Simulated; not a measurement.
# N vacancy in Be₃N₂: how the atoms around it move

An N vacancy in Be₃N₂, a crystal with space group P6₃/mmc: charge state +1, in a supercell of 119 atoms. The atoms were relaxed with PBEsol.

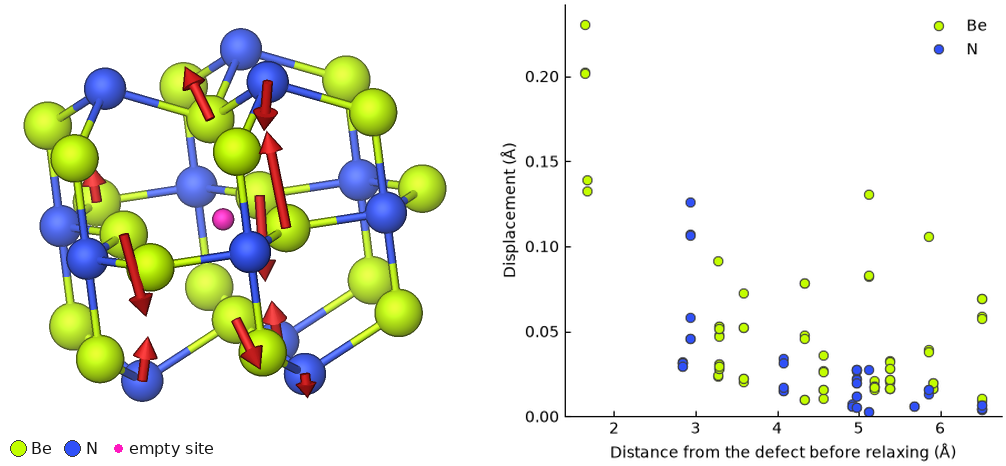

Left: the surroundings of the defect before relaxing, with arrows 7 times as long as the displacements. Right: how far each atom moves.

The nearest neighbours of the empty site are five Be. Their distance from it grows from 1.65 to 1.69 Å on average. Most of their motion is sideways. The largest displacement is 0.23 Å; beyond 4.9 Å, half the shortest distance between a defect and its periodic image, no atom moves by more than 0.14 Å.

The run (relaxation of atoms, PBEsol, Be72N47, 119 atoms, charge +1, k-mesh 1×1×1, cutoff 420 eV) took 1.9 min on 4 threads of Arm Neoverse V2, shared host.
